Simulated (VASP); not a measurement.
Dielectric calculation, with input and output: HfO$_{2}$ (part 1 of 2)

- system: HfO$_{2}$ (12 atoms in the cell)
- method: Kohn-Sham DFT of a periodic cell, PBEsol, VASP PAW PBE potentials, recommended, no spin polarisation (VASP 6.6.1)

The structure derives from an entry of the Crystallography Open Database. It belongs to a series of runs on one base structure; here: grid = ENCUT=400 k=2x2x2 EDIFF=1e-08 PREC=Accurate LREAL=False SIGMA=0.01.

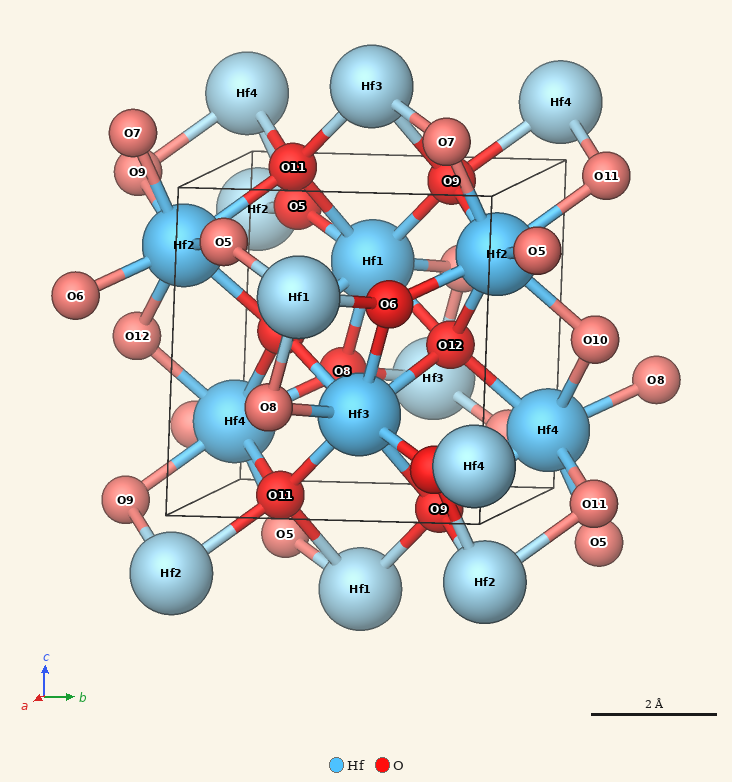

*The input geometry (ball-and-stick view of the cell of the calculation, seen slightly off an axis; neighbours outside the cell are drawn fainter; atoms are numbered from 1 in the order of the input).*

Near neighbours in the crystal (not all of them lie inside the picture): Hf has 7 O at 2.03 to 2.25 Å; O has 3 Hf at 2.03 to 2.12 Å; O has 4 Hf at 2.14 to 2.25 Å.

## INCAR
```
SYSTEM = HfO2
PREC = Accurate ; ENCUT = 400
EDIFF = 1E-8 ; ISMEAR = 0
SIGMA = 0.01 ; LREAL = .FALSE.
LASPH = .TRUE. ; NELM = 100
ALGO = Normal ; ISIF = 2
LWAVE = .FALSE. ; LCHARG = .FALSE.
GGA = PS ; LEPSILON = .TRUE.
```

## KPOINTS
```
regular mesh
0
G
  2 2 2
  0 0 0
```

## POSCAR
```
HfO2
1.0
    5.1180000000      0.0000000000      0.0000000000
    0.0000000000      5.1857000000      0.0000000000
   -0.8586630598      0.0000000000      5.2138671406
Hf O
4 8
Direct
    0.2755000000      0.4603000000      0.7080000000
    0.7245000000      0.9603000000      0.7920000000
    0.7245000000      0.5397000000      0.2920000000
    0.2755000000      0.0397000000      0.2080000000
    0.0742000000      0.1684000000      0.8467000000
    0.9258000000      0.6684000000      0.6533000000
    0.9258000000      0.8316000000      0.1533000000
    0.0742000000      0.3316000000      0.3467000000
    0.4487000000      0.7419000000      0.9801000000
    0.5513000000      0.2419000000      0.5199000000
    0.5513000000      0.2581000000      0.0199000000
    0.4487000000      0.7581000000      0.4801000000
```

Launched with:
```bash
cat potpaw_PBE.64/Hf_pv/POTCAR potpaw_PBE.64/O/POTCAR > POTCAR
mpirun -np 1 vasp_std > vasp.out
```

## OSZICAR
```
N       E                     dE             d eps       ncg     rms          rms(c)
DAV:   1     0.509555998782E+03    0.50956E+03   -0.43855E+04   832   0.138E+03
DAV:   2    -0.116021112417E+03   -0.62558E+03   -0.61012E+03  1056   0.384E+02
DAV:   3    -0.146402848005E+03   -0.30382E+02   -0.30309E+02   944   0.817E+01
DAV:   4    -0.146845127367E+03   -0.44228E+00   -0.44150E+00  1024   0.105E+01
DAV:   5    -0.146853099691E+03   -0.79723E-02   -0.79671E-02   984   0.129E+00    0.110E+02
DAV:   6    -0.127878039437E+03    0.18975E+02   -0.10511E+02   928   0.411E+01    0.920E+01
DAV:   7    -0.127483906778E+03    0.39413E+00   -0.56700E+00  1016   0.120E+01    0.498E+01
DAV:   8    -0.127436006880E+03    0.47900E-01   -0.42617E-01   968   0.358E+00    0.801E+00
DAV:   9    -0.127405964496E+03    0.30042E-01   -0.12554E-01   972   0.187E+00    0.371E+00
DAV:  10    -0.127404499581E+03    0.14649E-02   -0.16183E-02   988   0.601E-01    0.168E-01
[... 118 further cycles ...]
RMM:   6    -0.152863459435E+01   -0.92938E-02   -0.55912E-04  1334   0.105E-01    0.669E-02
RMM:   7    -0.153014864248E+01   -0.15140E-02   -0.85290E-05  1327   0.289E-02    0.402E-02
RMM:   8    -0.153053810265E+01   -0.38946E-03   -0.46544E-05  1437   0.123E-02    0.516E-03
RMM:   9    -0.153051768083E+01    0.20422E-04   -0.36926E-05  1364   0.351E-03    0.385E-03
RMM:  10    -0.153055519524E+01   -0.37514E-04   -0.46633E-05  1404   0.218E-03    0.732E-04
RMM:  11    -0.153055443651E+01    0.75873E-06   -0.49228E-05  1449   0.159E-03    0.293E-04
RMM:  12    -0.153055459257E+01   -0.15606E-06   -0.48505E-05  1462   0.140E-03    0.155E-04
RMM:  13    -0.153055593908E+01   -0.13465E-05   -0.52114E-05  1290   0.132E-03    0.478E-05
RMM:  14    -0.153055571014E+01    0.22894E-06   -0.55086E-05  1110   0.130E-03    0.154E-05
RMM:  15    -0.153055563723E+01    0.72909E-07   -0.55384E-05  1150   0.130E-03    0.826E-06
```

## Parts of OUTCAR
```
SYSTEM = HfO2
   PREC = Accurate
   ENCUT = 400
   EDIFF = 1E-8
   ISMEAR = 0
   LREAL = .FALSE.
   LASPH = .TRUE.
   NELM = 100
   ISIF = 2
   GGA = PS
   LEPSILON = .TRUE.

 Found      8 irreducible k-points:

 Following reciprocal coordinates:
            Coordinates               Weight
  0.000000  0.000000  0.000000      1.000000
  0.500000  0.000000  0.000000      1.000000
  0.000000  0.500000  0.000000      1.000000
  0.500000  0.500000  0.000000      1.000000
  0.000000  0.000000  0.500000      1.000000
  0.500000  0.000000  0.500000      1.000000
   k-points           NKPTS =      8   k-points in BZ     NKDIM =      8   number of bands    NBANDS=     52
   number of dos      NEDOS =    301   number of ions     NIONS =     12
   total plane-waves  NPLWV =  46656
   dimension x,y,z NGX =    36 NGY =   36 NGZ =   36
   dimension x,y,z NGXF=    72 NGYF=   72 NGZF=   72
   ions per type =               4   8
   NGX,Y,Z   is equivalent  to a cutoff of  11.69, 11.54, 11.33 a.u.
   NGXF,Y,Z  is equivalent  to a cutoff of  23.39, 23.08, 22.65 a.u.
 SYSTEM =  HfO2
   PREC   = accura    normal or accurate (medium, high low for compatibility)
   ISTART =      0    job   : 0-new  1-cont  2-samecut
   ICHARG =      2    charge: 1-file 2-atom 10-const
   ISPIN  =      1    spin polarized calculation?
   LNONCOLLINEAR =      F non collinear calculations
   LSORBIT =      F    spin-orbit coupling
   LASPH  =      T    aspherical Exc in radial PAW
   ENCUT  =  400.0 eV  29.40 Ry    5.42 a.u.   8.35  8.46  8.62*2*pi/ulx,y,z
   NELM   =    100;   NELMIN=  2; NELMDL= -5     # of ELM steps
   EDIFF  = 0.1E-07   stopping-criterion for ELM
   LREAL  =      F    real-space projection
   EDIFFG = 0.1E-06   stopping-criterion for IOM
   NSW    =      0    number of steps for IOM
   IBRION =     -1    ionic relax: 0-MD 1-quasi-New 2-CG
   NFREE  =      0    steps in history (QN), initial steepest desc. (CG)
   ISIF   =      2    stress and relaxation
   ISYM   =      2    0-nonsym 1-usesym 2-fastsym
   POTIM  = 0.5000    time-step for ionic-motion
   TEBEG  =    0.0;   TEEND  =   0.0 temperature during run
   PSTRESS=    0.0 pullay stress
   NELECT =      88.0000    total number of electrons
   NUPDOWN=      -1.0000    fix difference up-down
   EMIN   =  10.00;   EMAX   =-10.00  energy-range for DOS
   EFERMI =   0.00;   METHOD = LEGACY
   ISMEAR =     0;   SIGMA  =   0.01  broadening in eV -4-tet -1-fermi 0-gaus
   EFERMI_NEDOS =   21; number of points for ismear=-14 and -15
   IALGO  =     38    algorithm
   IMIX   =      4    mixing-type and parameters
     AMIX     =   0.40;   BMIX     =  1.00
     AMIX_MAG =   1.60;   BMIX_MAG =  1.00
  volume/ion in A,a.u.               =      11.53        77.82
  Fermi-wavevector in a.u.,A,eV,Ry     =   1.407818  2.660390 26.966087  1.981952
  Thomas-Fermi vector in A             =   2.530039
   LORBIT       =      0    0 simple, 1 ext, 2 COOP (PROOUT), +10 PAW based schemes
   GGA     = PS    functional components
   LHFCALC =     F    Hartree Fock is set to
   AEXX    =    0.0000 exact exchange contribution
   IVDW    =     0    specifies the selected vdW correction
   LEPSILON=     T    determine dielectric tensor
   LRPA    =     F    only Hartree local field effects (RPA)
 non-spin polarized calculation
 Gauss-broadening in eV      SIGMA  =   0.01
  energy-cutoff  :      400.00
  volume of cell :      138.38
 maximum number of plane-waves:      2534
 NGX is ok and might be reduce to    36
   NGX = 17   NGY = 17   NGZ = 17

--------------------------------------- Ionic step        1  -------------------------------------------

 number of electron      87.9999998 magnetization

 E-fermi :   2.9950     XC(G=0): -11.6894     alpha+bet :-12.0425

 val. band max:        2.9258396613   @ k =   0.0000   0.0000   0.0000
 cond. band min:       6.9403826902   @ k =   0.5000   0.0000   0.0000
 fundamental gap:      4.0145430289
 Fermi energy:         2.9949798505

 k-point     1 :       0.0000    0.0000    0.0000
  band No.  band energies     occupation
      1     -26.5485      2.00000
      2     -26.5183      2.00000
      3     -26.4916      2.00000
      4     -26.2990      2.00000
      5     -26.2361      2.00000
      6     -26.1945      2.00000
      7     -26.1744      2.00000
      8     -26.1351      2.00000
      9     -26.1049      2.00000
     10     -26.0998      2.00000
     11     -26.0452      2.00000
     12     -25.9931      2.00000
     13     -15.0899      2.00000
     14     -13.6986      2.00000
     15     -13.5388      2.00000
     16     -13.5172      2.00000
     17     -13.0228      2.00000
     18     -12.9635      2.00000
     19     -12.8965      2.00000
     20     -12.7765      2.00000
     21      -2.6215      2.00000
     22      -2.5175      2.00000
     23      -2.0023      2.00000
     24      -1.7667      2.00000
     25      -1.6523      2.00000
     26      -1.3153      2.00000
     27      -0.4824      2.00000
     28      -0.2148      2.00000
     29      -0.0683      2.00000
     30       0.1241      2.00000
     31       0.1776      2.00000
     32       0.3021      2.00000
     33       0.9046      2.00000
     34       1.0100      2.00000
     35       1.0652      2.00000
     36       1.0928      2.00000
     37       1.3214      2.00000
     38       1.7715      2.00000
     39       1.8444      2.00000
     40       1.9249      2.00000
     41       2.3798      2.00000
     42       2.3997      2.00000
     43       2.7567      2.00000
     44       2.9258      2.00000
     45       7.3677      0.00000
     46       7.9473      0.00000
     47       8.1347      0.00000
     48       8.3501      0.00000
     49       8.5309      0.00000
     50       8.7721      0.00000
     51       9.0003      0.00000
     52       9.2294      0.00000

 k-point     2 :       0.5000    0.0000    0.0000
  band No.  band energies     occupation
      1     -26.4992      2.00000
      2     -26.3881      2.00000
      3     -26.3504      2.00000
      4     -26.3421      2.00000
      5     -26.3233      2.00000
      6     -26.2377      2.00000
      7     -26.2028      2.00000
      8     -26.1757      2.00000
      9     -26.1065      2.00000
     10     -26.1055      2.00000
     11     -26.0785      2.00000
     12     -26.0712      2.00000
     13     -14.4836      2.00000
     14     -13.6254      2.00000
     15     -13.5671      2.00000
     16     -13.5628      2.00000
     17     -13.4708      2.00000
     18     -12.9832      2.00000
     19     -12.9695      2.00000
     20     -12.8645      2.00000
     21      -2.7007      2.00000
     22      -2.1111      2.00000
     23      -1.5942      2.00000
     24      -1.5007      2.00000
     25      -1.4454      2.00000
     26      -1.3859      2.00000
     27      -0.7294      2.00000
     28      -0.4944      2.00000
     29      -0.4796      2.00000
     30      -0.0836      2.00000
     31       0.1033      2.00000
     32       0.3768      2.00000
     33       0.7127      2.00000
     34       0.9691      2.00000
     35       1.2565      2.00000
     36       1.3018      2.00000
     37       1.5280      2.00000
     38       1.6099      2.00000
     39       1.6948      2.00000
     40       2.0673      2.00000
     41       2.2345      2.00000
     42       2.3537      2.00000
     43       2.4296      2.00000
     44       2.8329      2.00000
     45       6.9404      0.00000
     46       8.0002      0.00000
     47       8.0907      0.00000
     48       8.1290      0.00000
     49       8.6853      0.00000
     50       8.7017      0.00000
     51       8.8147      0.00000
     52       9.3794      0.00000

 k-point     3 :       0.0000    0.5000    0.0000
  band No.  band energies     occupation
      1     -26.4426      2.00000
      2     -26.4426      2.00000
      3     -26.3561      2.00000
      4     -26.3561      2.00000
      5     -26.2908      2.00000
      6     -26.2908      2.00000
      7     -26.1719      2.00000
      8     -26.1719      2.00000
      9     -26.1485      2.00000
     10     -26.1485      2.00000
     11     -26.0280      2.00000
     12     -26.0280      2.00000
     13     -14.1964      2.00000
     14     -14.1964      2.00000
     15     -13.4552      2.00000
     16     -13.4552      2.00000
     17     -13.1580      2.00000
     18     -13.1580      2.00000
     19     -12.9878      2.00000
     20     -12.9878      2.00000
     21      -2.2029      2.00000
     22      -2.2029      2.00000
     23      -1.5234      2.00000
     24      -1.5234      2.00000
     25      -1.0184      2.00000
     26      -1.0184      2.00000
     27      -0.8376      2.00000
     28      -0.8376      2.00000
     29      -0.6136      2.00000
     30      -0.6136      2.00000
     31       0.2907      2.00000
     32       0.2907      2.00000
     33       0.8224      2.00000
     34       0.8224      2.00000
     35       1.2170      2.00000
     36       1.2170      2.00000
     37       1.6439      2.00000
     38       1.6439      2.00000
     39       1.8492      2.00000
     40       1.8492      2.00000
     41       2.1207      2.00000
     42       2.1207      2.00000
     43       2.5012      2.00000
     44       2.5012      2.00000
     45       7.9398      0.00000
     46       7.9398      0.00000
     47       8.4366      0.00000
     48       8.4366      0.00000
     49       8.7971      0.00000
     50       8.7971      0.00000
     51       9.0568      0.00000
     52       9.0568      0.00000

 k-point     4 :       0.5000    0.5000    0.0000
  band No.  band energies     occupation
      1     -26.4547      2.00000
      2     -26.4547      2.00000
      3     -26.3847      2.00000
      4     -26.3847      2.00000
      5     -26.2806      2.00000
      6     -26.2806      2.00000
      7     -26.1732      2.00000
      8     -26.1732      2.00000
      9     -26.0965      2.00000
     10     -26.0965      2.00000
     11     -26.0515      2.00000
     12     -26.0515      2.00000
     13     -14.0740      2.00000
     14     -14.0740      2.00000
     15     -13.4418      2.00000
     16     -13.4418      2.00000
     17     -13.3217      2.00000
     18     -13.3217      2.00000
     19     -12.9688      2.00000
     20     -12.9688      2.00000
     21      -1.6793      2.00000
     22      -1.6793      2.00000
     23      -1.3883      2.00000
     24      -1.3883      2.00000
     25      -1.2625      2.00000
     26      -1.2625      2.00000
     27      -0.9328      2.00000
     28      -0.9328      2.00000
     29      -0.0834      2.00000
     30      -0.0834      2.00000
     31       0.1020      2.00000
     32       0.1020      2.00000
     33       0.8191      2.00000
     34       0.8191      2.00000
     35       1.0507      2.00000
     36       1.0507      2.00000
     37       1.3868      2.00000
     38       1.3868      2.00000
     39       1.5327      2.00000
     40       1.5327      2.00000
     41       2.0316      2.00000
     42       2.0316      2.00000
     43       2.3396      2.00000
     44       2.3396      2.00000
     45       7.6752      0.00000
     46       7.6752      0.00000
```
